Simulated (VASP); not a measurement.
# WSe₂: zone-centre modes as displacements

WSe₂, hexagonal, space group P6₃/mmc (No. 194). The arrows show how the atoms move in two of the vibrations at the zone centre; half a period later all arrows turn round. Modes computed with LDA+U in VASP (8 × 8 × 2 k-points), at the computed lattice constants.

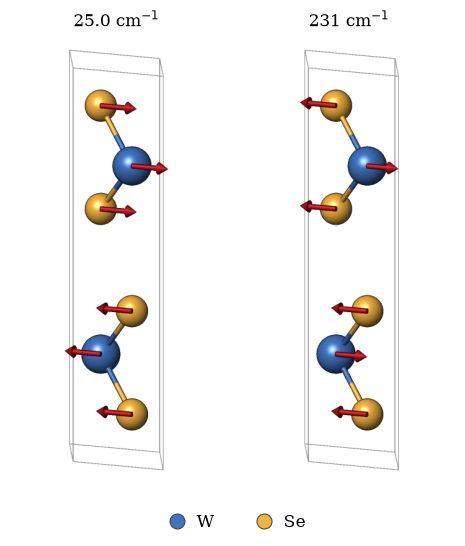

- The mode at 25.0 cm⁻¹ is twofold, so the motion can also point elsewhere; in it W has 54 % of the kinetic energy.
- The mode at 231 cm⁻¹ is twofold, so the motion can also point elsewhere; in it Se has 54 % of the kinetic energy.

Its layers are held together partly by dispersion forces, which LDA+U leaves out, so spacings and soft modes between them are uncertain.

Measured cost: 4.3 min on 4 MPI ranks of AMD EPYC 7R43 (Zen 3), shared host (VASP, finite displacements, LDA+U, WSe2, 6 atoms, k-mesh 8×8×2, cutoff 450 eV).
